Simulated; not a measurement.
# Bands by layer and vacuum level of monolayer T-SnO2

Aim: the bands that angle-resolved photoemission would see on monolayer T-SnO2, and the vacuum level. Spin–orbit coupling is left out of the bands unless a step names it.

Program: an electronic-structure code. Level of theory: DFT, r2SCAN, plane-wave PAW, default files, scalar-relativistic. Results are calculated unless marked as measured.

### Step 1. The structure

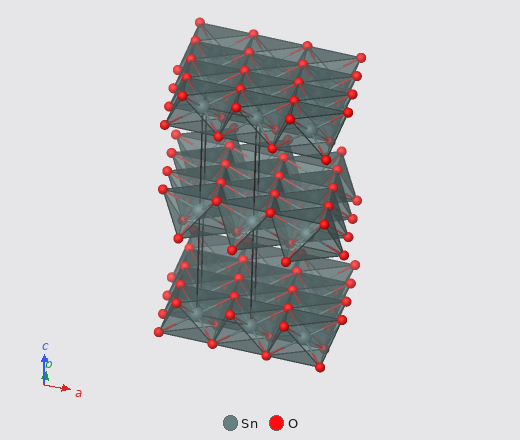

Start, viewed slightly off an axis; tin teal, oxygen red. 2×3×1 cells are drawn. Some periodic images of atoms are drawn too.

### Step 2. The crystal that the slab is cut from

The crystal itself, as given and without relaxation, is the reference for what the surface changes.

input.yaml reads:

```yaml
crystal:
  lattice:
    - [3.2305756168, 0.0, 0.0]
    - [-1.6152878084, 2.797760553, 0.0]
    - [0.0, 0.0, 10.790562]
  atoms:
    - { symbol: Sn, position: [0.0, 0.0, 0.0] }
    - { symbol: Sn, position: [0.0, 0.0, 0.5] }
    - { symbol: O, position: [0.3333333333, 0.6666666667, 0.905862] }
    - { symbol: O, position: [0.3333333333, 0.6666666667, 0.594138] }
    - { symbol: O, position: [0.6666666667, 0.3333333333, 0.094138] }
    - { symbol: O, position: [0.6666666667, 0.3333333333, 0.405862] }
kpoints:
  mp_grid: { grid: [12, 12, 4] }
scf:
  occupations: { method: fermi_dirac, width: 0.02 }
  n_extra_bands: 12
hamiltonian:
  xc: r2scan
  pseudopotentials: { kind: paw }
output:
  forces: true
  stress: true
  efg: { contact_densities: true }
  dos:
    projected: true
    de: 0.05
    e_range: [-30, 12]
    nscf_kmesh: { grid: [18, 18, 4] }
```

Run with:

```sh
dft run input.yaml --threads 2 --pin off --max-ram 4096MiB --backend cpu --events-out ev --progress --plain --runs-dir out
```

Numbers of over 12 decimals in the logs are rounded to 6 here.

What it wrote:

```text
scf.n_extra_bands = 12 over 26 filled bands (N_el = 52.0): the run solves 38 bands
Sn: output.efg is read without spin–orbit coupling, which moves field gradients at and beside such atoms by some per cent and up to a factor of two; PAW files take it under magnetization.noncollinear and magnetization.spin_orbit
Engine: dft, aarch64-unknown-linux-gnu
Pseudopotentials: kind: paw
Pseudopotential: Sn, paw, valence charge 14, recommended cutoff 500 eV (meta_gga), Sn.paw
Pseudopotential: O, paw, valence charge 6, recommended cutoff 500 eV (meta_gga), O.paw
Functional definition: r2SCAN
  parameter k0 = 0.174
  parameter k1 = 0.065
  parameter a1 = 4.9479
  exchange = r2scan_x(k0 = k0, k1 = k1, a1 = a1)
  correlation = r2scan_c
Crystal: 6 atoms, lattice volume = 97.529 Å³
Basis set: ecut = 500 eV, 2445 PW (Γ), exchange–correlation on 96×96×320 points (64 copies of the dense FFT grid, shifted against one another)
Bands: 38, of which v1, the nominal top of the filled ones, is band 26 counted from 1 (25 counted from 0)
Symmetry: 24 space group operations
Space group: P63/mmc (ITA 194), of the structure as read, at distance tolerance 4.6e-5 Å
k-points: 57 of 576
Non-local potential: Sn, projectors of the file, l = 0: 2, l = 1: 2, l = 2: 2, l = 3: 2
Non-local potential: O, projectors of the file, l = 0: 2, l = 1: 2, l = 2: 1
PAW form: soft (Blöchl's): semilocal exchange-correlation on the pseudo side does not see the compensation charge
PAW frozen core: Sn, regenerated for the run's functional (the file was generated under x = pbe(κ = 0.804, μ = 0.219515), c = pbe(β = 0.066725))
PAW frozen core: O, regenerated for the run's functional (the file was generated under x = pbe(κ = 0.804, μ = 0.219515), c = pbe(β = 0.066725))
PAW one-centre angular grid: Sn, 590 points (default); XC on 249 of its mesh's 2787 points in the sphere
PAW one-centre angular grid: O, 302 points (default); XC on 160 Gauss nodes
Initial density: superposition of atomic densities (neutral atoms: chi_scale 0, normalization atom), corrected by the library's trained network
Initial wavefunctions: pseudopotential atomic-orbital guess
Functional: x = r2scan, c = r2scan; τ floored in thin density (d = 2e-4 eV/Å³)
SCF iter   1: F=—  HF=-14350.811993 eV  |F-HF|=—  |Δ(HF+E_count)|=         —  Δρ=9.24e-3  dr2=7.41e-2  dr2_τ=2.23e-1  ethr=1.77e-3  ⟨swp⟩=6.4  Hψ=10126  notcnv=0  defer=63
preconditioner: auto → Resta (q_TF=auto, 2.457 Å⁻¹)  ε∞=2.5  [insulator: Δε(μ)=2.690 eV  Ē_g=22.127 eV  σ=0.020 eV  W_gap=1.00  n_scr=26 (ndim 8)  ℏωp=27.1 eV  f_vac=0.255  D(μ)=0.00/eV (n_scr^D=0)  ε∞_Penn≈2.5]
SCF iter   2: F=—  HF=-14350.919091 eV  |F-HF|=—  |Δ(HF+E_count)|=   1.07e-1  Δρ=5.19e-3  dr2=1.57e-2  dr2_τ=1.44e-3  ethr=1.42e-4  ⟨swp⟩=2.9  Hψ=3936  notcnv=0  defer=410
SCF iter   3: F=—  HF=-14350.917708 eV  |F-HF|=—  |Δ(HF+E_count)|=   1.38e-3  Δρ=1.14e-3  dr2=1.33e-3  dr2_τ=1.79e-4  ethr=3.01e-5  ⟨swp⟩=2.9  Hψ=2680  notcnv=0  defer=410
SCF iter   4: F=—  HF=-14350.917599 eV  |F-HF|=—  |Δ(HF+E_count)|=   1.09e-4  Δρ=2.94e-4  dr2=6.78e-5  dr2_τ=5.74e-6  ethr=2.56e-6  ⟨swp⟩=2.0  Hψ=2682  notcnv=0  defer=410
SCF iter   5: F=—  HF=-14350.917613 eV  |F-HF|=—  |Δ(HF+E_count)|=   1.41e-5  Δρ=9.26e-5  dr2=1.25e-5  dr2_τ=6.00e-7  ethr=1.30e-7  ⟨swp⟩=2.0  Hψ=2540  notcnv=0  defer=410
SCF iter   6: F=—  HF=-14350.917613 eV  |F-HF|=—  |Δ(HF+E_count)|=   2.38e-7  Δρ=3.86e-5  dr2=1.99e-6  dr2_τ=4.63e-8  ethr=2.39e-8  ⟨swp⟩=2.9  Hψ=3125  notcnv=0  defer=410
SCF iter   7: F=-14350.917613 eV  HF=-14350.917613 eV  |F-HF|=1.64e-8  |Δ(HF+E_count)|=   1.66e-8  Δρ=4.86e-6  dr2=3.46e-8  dr2_τ=9.78e-10  ethr=1.92e-10  ⟨swp⟩=10.5  Hψ=13037  notcnv=0
SCF 1 converged in 7 iterations: F = -14350.917613 eV  dr2 = 3.46e-8
  greatest PAW one-centre occupation: 0.995 electrons in one spin orbital (limit 2), on the Sn atom at site 1 (counted from 0), in its partial waves of l = 2
NSCF: frozen V_eff on 111 k-points
SCF converged after 7 iterations
Free energy (F): -14350.917613 eV
Harris-Foulkes:  -14350.917613 eV  (|F-HF|=1.64e-8)
Internal energy: -14350.917613 eV  (E = F + TS)
E sigma→0 (E₀):  -14350.917613 eV
Fermi energy:    5.492423 eV
--- Per-component energies (eV) ---
  E_band       = -385.976625
  E_kinetic    = 1077.143202
  E_local      = -4924.290896  (includes V_loc(G=0)·N_el)
  E_nonlocal   = 129.494747
  E_hartree    = 2411.623329
  E_xc         = -1034.825771
  E_vxc        = -622.329553  (∫ρ·V_xc dr)
  E_paw        = -8980.631585  (= ΣΔE_a)
  E_vpaw       = -909.540661  (= ΣTr[D̂ρ^β])
  E_aug_tail   = 0.003896  (compensation charges beyond the density's cutoff)
  E_vtau       = 40.289691  (kinetic-family band-sum trace: ∫τ·v_τ [+ j·A + Jᵃ·Aᵃ] dr)
  E_ewald      = -3030.777412
  E_core_change = 1.342876  (= ΣΔE_core)
  E_smearing   = -0.000000  (= −TS)
  E_closure    = -0.000000  (closes the sum)
  Σ components = -14350.917613   (vs F -14350.917613, Δ=0.00e0)
--- Forces (eV/Å), atoms counted from 1 ---
  atom   1  Sn    -0.00000000    -0.00000000     0.00000000
  atom   2  Sn    -0.00000000     0.00000000     0.00000000
  atom   3  O     -0.00000000     0.00000000     0.63055889
  atom   4  O      0.00000000     0.00000000    -0.63055889
  atom   5  O      0.00000000    -0.00000000    -0.63055889
  atom   6  O      0.00000000    -0.00000000     0.63055889
  max |Σ_I F_I| component: 9.25e-18 eV/Å
--- Stress (GPa, compression-positive) ---
       -7.184912       0.000000       0.000000
        0.000000      -7.184912       0.000000
        0.000000       0.000000      -3.913137
  P = ⅓ Tr σ = -6.0943 GPa (-60.943 kbar)
--- PAW observables at the nuclei: V_zz in 10²¹ V/m², potentials from the cell's mean, atoms counted from 1 ---
  atom   1  Sn V_zz =   +12.077203   η = 0.0000   by run symmetry: allowed
            electrostatic potential = -8169.223167 V   contact ρ = 1235458.760499 e/Å³
  atom   2  Sn V_zz =   +12.077203   η = 0.0000   by run symmetry: allowed
            electrostatic potential = -8169.223167 V   contact ρ = 1235458.760499 e/Å³
  atom   3  O  V_zz =    -6.801994   η = 0.0000   by run symmetry: allowed
            electrostatic potential = -622.027274 V   contact ρ = 2153.998903 e/Å³
  atom   4  O  V_zz =    -6.801994   η = 0.0000   by run symmetry: allowed
            electrostatic potential = -622.027274 V   contact ρ = 2153.998903 e/Å³
  atom   5  O  V_zz =    -6.801994   η = 0.0000   by run symmetry: allowed
            electrostatic potential = -622.027274 V   contact ρ = 2153.998903 e/Å³
  atom   6  O  V_zz =    -6.801994   η = 0.0000   by run symmetry: allowed
            electrostatic potential = -622.027274 V   contact ρ = 2153.998903 e/Å³
--- Band table (eV; the first three rows and the last of 57) ---
  k-point 0: bands = [... 22 lower, 3.2801, 3.3038, 3.3038, 3.7642, 6.7628, 7.4863, 10.2177, 10.6521, ... 8 higher]
  k-point 1: bands = [... 22 lower, 3.2838, 3.3004, 3.3004, 3.6704, 6.8720, 7.3803, 10.2869, 10.5924, ... 8 higher]
  k-point 2: bands = [... 22 lower, 3.2923, 3.2923, 3.4548, 3.4548, 7.1277, 7.1277, 10.4442, 10.4442, ... 8 higher]
  k-point 56: bands = [... 22 lower, 3.7499, 3.7499, 3.9678, 3.9678, 10.8997, 10.8997, 14.5008, 14.5008, ... 8 higher]
```

Run time: 24 s. Hardware: 2 threads of Arm Neoverse V2, shared host; peak memory 0.66 GiB; 47 s of CPU time.

Numbers from this step:

| Quantity | Value |
| --- | --- |
| free energy | -14350.9176 eV |
| Fermi energy | 5.492 eV |
| symmetry operations | 24 |
| pressure | -6.094 GPa |
| gap on the k-mesh | 2.609 eV |
| zero of energy | valence-band maximum |
| share of occupied states in no projected shell | 0.0053 of the occupied states in the window |

Simulated valence spectra by photon energy, shown to 13 eV, since a deeper line would dwarf them at some energies; the 100 % can be that line's tail at the edge; this run's widths, added to any smearing of the DOS itself: Gaussian 0.1 eV, Lorentzian 0.1 eV plus 0.05 an eV of depth. Table of intensity by binding energy, zero at the valence-band maximum; values in % of the maximum within 13 eV:

| binding energy (eV) | 60 eV | 400 eV | 1486.7 eV | 5414.7 eV |
| --- | --- | --- | --- | --- |
| 0 | 38.4 | 38.0 | 29.0 | 5.52 |
| 2 | 24.6 | 27.8 | 36.3 | 15.5 |
| 4 | 28.3 | 43.6 | 87.0 | 51.3 |
| 6 | 13.6 | 29.1 | 90.3 | 88.1 |
| 8 | 1.16 | 3.45 | 11.9 | 4.63 |
| 10 | 1.18 | 4.19 | 14.9 | 4.32 |
| 12 | 1.75 | 6.77 | 23.8 | 6.58 |

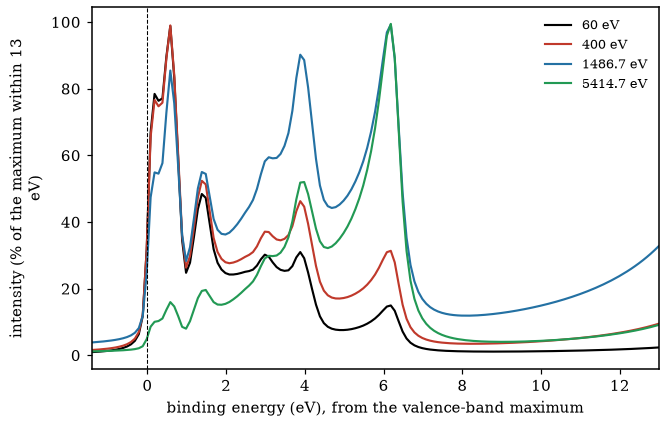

Intensity, plotted against binding energy.

Maxima picked by a test of local sharpness, so broad peaks and shoulders can be missing; peaks within 0.45 eV of a curve's cut are left out. Valence peaks, by row:

| photon energy (eV) | binding energy (eV) | height (% of the maximum within 13 eV) | main shell | its share (%) |
| --- | --- | --- | --- | --- |
| 60 | 20.31 | 249.2 | Sn 4d | 99.03 |
| 60 | 16.16 | 25.5 | Sn 4d | 60.49 |
| 60 | 6.156 | 15.06 | O 2p | 87.65 |
| 60 | 3.906 | 30.97 | O 2p | 92.99 |
| 60 | 3.006 | 30.3 | O 2p | 95.62 |
| 60 | 1.406 | 48.92 | O 2p | 97.04 |
| 60 | 0.5563 | 100 | O 2p | 96.79 |
| 60 | 0.1563 | 78.6 | O 2p | 98.09 |
| 400 | 20.31 | 798.8 | Sn 4d | 97.69 |
| 400 | 16.16 | 147.4 | O 2s | 65.87 |
| 400 | 6.156 | 31.65 | O 2p | 38.31 |
| 400 | 3.906 | 46.47 | O 2p | 56.93 |
| 400 | 3.006 | 37.34 | O 2p | 71.28 |
| 400 | 1.406 | 52.95 | O 2p | 82.37 |
| 400 | 0.5563 | 100 | O 2p | 88.92 |
| 400 | 0.1563 | 76.79 | O 2p | 92.24 |
| 1487 | 20.31 | 3248 | Sn 4d | 98.68 |
| 1487 | 16.16 | 425 | O 2s | 50.55 |
| 1487 | 6.156 | 100 | Sn 5s | 73.17 |
| 1487 | 3.906 | 90.97 | Sn 5p | 35.95 |
| 1487 | 3.056 | 59.42 | Sn 5p | 41.78 |
| 1487 | 1.406 | 55.62 | O 2p | 35.48 |
| 1487 | 0.5563 | 85.44 | Sn 4d | 47.29 |
| 5415 | 20.31 | 758.3 | Sn 4d | 97.52 |
| 5415 | 16.16 | 136 | O 2s | 59.39 |
| 5415 | 6.156 | 100 | Sn 5s | 92.62 |
| 5415 | 3.956 | 52.55 | Sn 5p | 48.21 |
| 5415 | 1.456 | 19.81 | Sn 5p | 52.9 |
| 5415 | 0.6063 | 16.01 | Sn 4d | 59.78 |

Recipe: projected DOS times atomic cross section and asymmetry factor (linear light, 10° from the polarisation), occupied states only, Fermi edge at 300 K, a Lorentzian width of 0.1 eV growing by 0.05 eV per eV of binding energy, and a resolution of 0.1 eV. Curves are cut 10 eV under the photon energy, above any shell that the free atom's threshold puts out of reach, or at the lower edge of the window: 22.8 eV at 60 eV, 22.8 eV at 400 eV, 22.8 eV at 1486.7 eV and 22.8 eV at 5414.7 eV. Matrix elements of the solid and inelastic losses aren't modelled, nor non-dipole terms, which matter above 3 keV.

How the area divides among the shells (%):

| shell | 60 eV | 400 eV | 1486.7 eV | 5414.7 eV |
| --- | --- | --- | --- | --- |
| Sn 5s | 0.1 | 1.0 | 1.7 | 7.9 |
| Sn 5p | 0.1 | 0.7 | 1.4 | 4.1 |
| Sn 4d | 69.5 | 74.2 | 85.8 | 73.5 |
| O 2s | 4.9 | 16.3 | 10.2 | 14.2 |
| O 2p | 25.3 | 7.8 | 1.0 | 0.3 |

### Step 3. Relaxation

System of this step: SnO2. The cell holds 3 atoms: 2 O and 1 Sn. Its edges and angles: a = 3.231 Å, b = 3.231 Å, c = 17.032 Å, α = 90.0°, β = 90.0°, γ = 120.0°. It derives from SnO2. How the cell was made: sheets cut from a layered crystal; 1 sheet. Regions: L1, 1 atom (1 O); L2, 1 atom (1 Sn); L3, 1 atom (1 O). Vacuum lies along c.

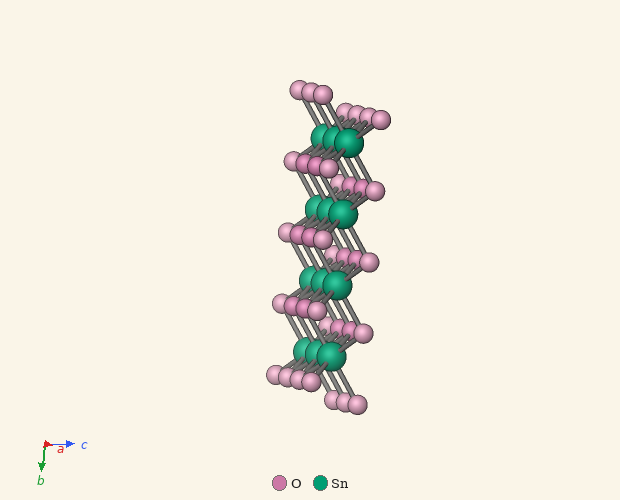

The cell of this step (oxygen pink, tin teal). 2×3×1 cells are drawn. Some periodic images of atoms are drawn too.

The cut or typed positions aren't at rest, and spectra shift with geometry, so the relaxation comes first. A dispersion term is on.

input.yaml reads:

```yaml
crystal:
  lattice:
    - [3.230575617, 0.0, 0.0]
    - [-1.615287808, 2.797760553, 0.0]
    - [0.0, 0.0, 17.0316038511]
  atoms:
    - { symbol: O, position: [0.333333333, 0.666666667, 0.559642177] }
    - { symbol: Sn, position: [0.0, 0.0, 0.5] }
    - { symbol: O, position: [0.666666667, 0.333333333, 0.440357823] }
kpoints:
  mp_grid: { grid: [6, 6, 1] }
scf:
  occupations: { method: fermi_dirac, width: 0.02 }
  n_extra_bands: 8
hamiltonian:
  xc: r2scan
  pseudopotentials: { kind: paw }
  dispersion: d3bj
output:
  forces: true
  write_potential: true
  volumetric_format: []
relax:
  f_tol: 0.03
  max_steps: 45
```

What it wrote:

```text
Warning: the engine holds no damping parameters fitted to this dispersion correction and functional, so the run takes those fitted to r2scan beside the three-body term, which d3bj leaves out (hamiltonian.dispersion, under Limitations)
[...]
Crystal: 3 atoms, lattice volume = 153.938 Å³
Basis set: ecut = 500 eV, 3885 PW (Γ), exchange–correlation on 96×96×500 points (64 copies of the dense FFT grid, shifted against one another)
Bands: 21, of which v1, the nominal top of the filled ones, is band 13 counted from 1 (12 counted from 0)
Symmetry: 12 space group operations
[...]
k-points: 7 of 36
[...]
SCF iter   1: F=—  HF=-7175.542496 eV  |F-HF|=—  |Δ(HF+E_count)|=         —  Δρ=5.00e-3  dr2=3.06e-2  dr2_τ=1.10e-1  ethr=1.77e-3  ⟨swp⟩=8.4  Hψ=906  notcnv=0  defer=1
[...]
SCF iter   6: F=-7175.589912 eV  HF=-7175.589912 eV  |F-HF|=1.40e-8  |Δ(HF+E_count)|=   1.34e-6  Δρ=5.00e-6  dr2=3.33e-8  dr2_τ=4.28e-9  ethr=3.53e-9  ⟨swp⟩=9.1  Hψ=1043  notcnv=0
SCF 1 converged in 6 iterations: F = -7175.589912 eV  dr2 = 3.33e-8
[...]
relax step   1: F+E_penalty+E_count = -7175.58991175 eV  Δ(F+E_penalty+E_count) = +0.000e0 eV  max|allowed force component| = 6.270e-1 eV/Å  Δτ_max = 0.0000 Å  (6 SCF iters, dr2 threshold 2.25e-5 eV, accepted)
[...]
iter 1 solved again at ethr=1.45e-4 eV; its pass at ethr=3.10e-3 eV (dr2=3.78e-2 eV) is discarded
[...]
SCF iter   6: F=-7175.616699 eV  HF=-7175.616699 eV  |F-HF|=1.05e-7  |Δ(HF+E_count)|=   8.03e-6  Δρ=2.06e-5  dr2=1.52e-7  dr2_τ=2.28e-8  ethr=2.72e-8  ⟨swp⟩=12.0  Hψ=992  notcnv=0
SCF 2 converged in 6 iterations: F = -7175.616699 eV  dr2 = 1.52e-7
[...]
relax step   2: F+E_penalty+E_count = -7175.61669871 eV  Δ(F+E_penalty+E_count) = -2.679e-2 eV  max|allowed force component| = 1.188e-1 eV/Å  Δτ_max = 0.0519 Å  (6 SCF iters, dr2 threshold 2.46e-5 eV, accepted)
SCF iter   1: F=—  HF=-7175.617412 eV  |F-HF|=—  |Δ(HF+E_count)|=         —  Δρ=7.63e-4  dr2=7.21e-4  dr2_τ=5.51e-3  ethr=3.51e-5  ⟨swp⟩=3.0  Hψ=386  notcnv=0  defer=16
[...]
SCF iter   5: F=-7175.617647 eV  HF=-7175.617647 eV  |F-HF|=4.20e-8  |Δ(HF+E_count)|=   1.82e-6  Δρ=1.12e-5  dr2=4.47e-8  dr2_τ=7.35e-9  ethr=3.85e-10  ⟨swp⟩=9.4  Hψ=1017  notcnv=0
SCF 3 converged in 5 iterations: F = -7175.617647 eV  dr2 = 4.47e-8
relax step   3: F+E_penalty+E_count = -7175.61764692 eV  Δ(F+E_penalty+E_count) = -9.482e-4 eV  max|allowed force component| = 6.299e-5 eV/Å  Δτ_max = 0.0080 Å  (5 SCF iters, accepted)
NSCF: frozen V_eff on 7 k-points
the band table was solved once a step of the walk had ended and its energy, with any forces and stress, was formed, with the checks that follow a solve (1318 applications of the Hamiltonian). They found nothing against the state; the energy, forces and stress were not computed again (output.eigenvalues in the input reference)
[...]
SCF iter   2: F=-7175.617647 eV  HF=-7175.617647 eV  |F-HF|=1.11e-8  |Δ(HF+E_count)|=   3.33e-8  Δρ=5.69e-6  dr2=1.10e-8  dr2_τ=1.88e-9  ethr=1.72e-10  ⟨swp⟩=9.6  Hψ=790  notcnv=0
SCF 4 converged in 2 iterations: F = -7175.617647 eV  dr2 = 1.10e-8
[...]
WARN: The output density's exchange-correlation potential varies sharply where the density is thin. Do not read a vacuum level from v_tot or v_xc, or from such a field of the output density. On a cell that repeats whose density bears no net charge and no dipole along the vacuum's axis use v_es (v_loc + v_h of the components); under efield.dipole_correction with no amplitude use v_es + v_field, which holds any externa [...]
SCF converged after 2 iterations
Free energy (F): -7175.617647 eV
[...]
Internal energy: -7175.617647 eV  (E = F + TS)
E sigma→0 (E₀):  -7175.617647 eV
Fermi energy:    -2.984351 eV
[...]
--- Forces (eV/Å), atoms counted from 1 ---
  atom   1  O      0.00000000    -0.00000000     0.00011469
  atom   2  Sn     0.00000000     0.00000000     0.00000000
  atom   3  O      0.00000000     0.00000000    -0.00011469
  max |Σ_I F_I| component: 9.25e-18 eV/Å
--- Band table (eV; the first three rows and the last of 7) ---
  k-point 0: bands = [... 9 lower, -5.8394, -5.4003, -5.4003, -5.2228, -1.4036, 1.9478, 3.9892, 4.2786, ... 4 higher]
  k-point 1: bands = [... 9 lower, -6.4697, -5.7789, -5.1339, -4.8338, -0.1961, 2.7238, 4.4506, 4.8432, ... 4 higher]
  k-point 2: bands = [... 9 lower, -7.2995, -5.8054, -4.9781, -4.7278, 1.3676, 3.4695, 5.5895, 6.2468, ... 4 higher]
  k-point 6: bands = [... 9 lower, -8.1851, -7.1191, -4.7047, -4.7047, 2.5871, 5.9453, 7.0440, 7.0440, ... 4 higher]
--- Relaxed structure (3 steps of the walk, 3 accepted, 0 SCFs on fresh bases) ---
  F+E_penalty+E_count = -7175.61764692 eV   max|allowed force component| = 6.299e-5 eV/Å
  atoms:
    - { symbol: O, position: [0.333333, 0.666667, 0.557067] }
    - { symbol: Sn, position: [0, 0, 0.500000] }
    - { symbol: O, position: [0.666667, 0.333333, 0.442933] }
```

Wall time 8.1 s (2 threads); peak memory 0.65 GiB; 16 s of CPU time.

Relaxation path:

| step | energy less that of the first step (eV) | largest force component (eV/Å) |
| --- | --- | --- |
| 1 | 0.0000 | 0.6270 |
| 2 | -0.0268 | 0.1188 |
| 3 | -0.0277 | 0.0001 |

The run keeps the 12 symmetry operations that it works with, so distortions that break them were not tested.

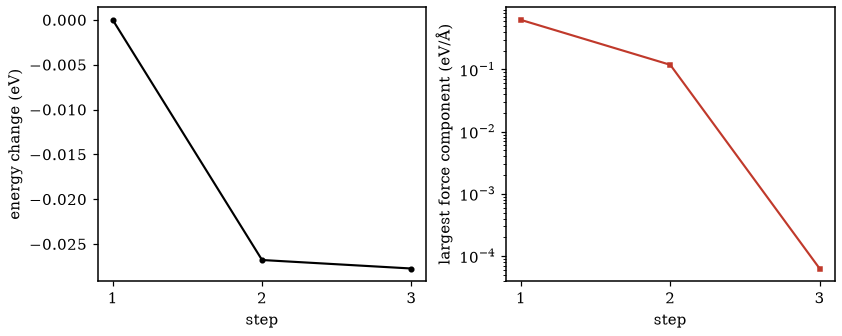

Energy and largest force along the relaxation.

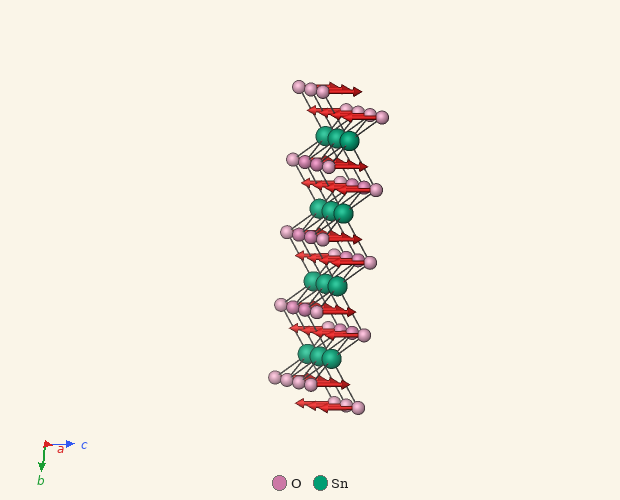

Displacements in the relaxation, exaggerated; the longest in the cell stands for 0.04 Å. 2×3×1 cells are drawn. Some periodic images of atoms are drawn too.

The atoms that moved most (Å):

| atom | dx | dy | dz | length |
| --- | --- | --- | --- | --- |
| O1 | 0.000 | 0.000 | -0.044 | 0.044 |
| O3 | 0.000 | 0.000 | 0.044 | 0.044 |

Final coordinates:

```xyz
3
Lattice="3.2306 0.0000 0.0000 -1.6153 2.7978 0.0000 0.0000 0.0000 17.0316" Properties=species:S:1:pos:R:3
O     0.0000    1.8652    9.4878
Sn    0.0000    0.0000    8.5158
O     1.6153    0.9326    7.5439
```

A gap read on the k-mesh alone can miss the band edges.

Numbers from this step:

```
free energy                                                         : -7175.6176 eV
Fermi energy                                                        : -2.984 eV
symmetry operations                                                 : 12
gap on the k-mesh                                                   : 3.212 eV
ionisation potential, upper face                                    : 8.617 eV
upper vacuum level less the lowest empty level (Kohn–Sham affinity) : 5.405 eV
ionisation potential, lower face                                    : 8.617 eV
```

The relaxation ends 9.2 meV an atom lower, with a largest force component of 6.3e-5 eV/Å.

[end of part 1 of 3]

[Logs are printed without paths, hosts, clocks, repeated set-up lines and the standing remarks that a program may print on its own settings, such as how far it seeks lower states.]

[Hosts, paths, dates, database ids (printed as entryN), source tags and the programs' standing remarks are cut or masked in the printed files.]

[Maps of the electrostatic potential energy from the program leave out the sawtooth potential of an applied field or a dipole correction, so their vacuum need not be flat; work functions include it.]
